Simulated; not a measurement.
# Spin-resolved density of states of GdSn₃

GdSn₃ (space group Pm3̄m, No. 221), a = 4.670 Å. An LDA+U calculation by the program (a plane-wave cutoff of 420 eV and 8 × 8 × 8 k-points); the density of states was taken on 10 × 10 × 10 k-points. An effective U acts on Gd f (6 eV). Moments: Gd 7.1 μB, on a single atom of the cell; whether another order lies lower isn't shown here.

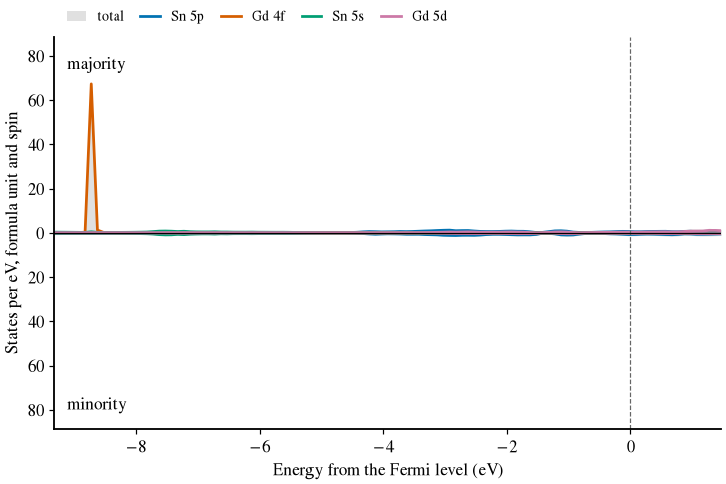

The net spin moment, the surplus of filled majority states, is 7.15 μB per formula unit. At the Fermi level the two spins have 1.2 (majority) and 1.3 (minority) states per eV and formula unit.

The run has no spin–orbit coupling, which matters for Sn.

Measured cost: 16 s on 4 threads of Arm Neoverse V2, shared host (SCF, states at listed k-points, bands and DOS, LDA+U, spin-polarised, GdSn3, 4 atoms, k-mesh 8×8×8, cutoff 420 eV, dense mesh 10×10×10).
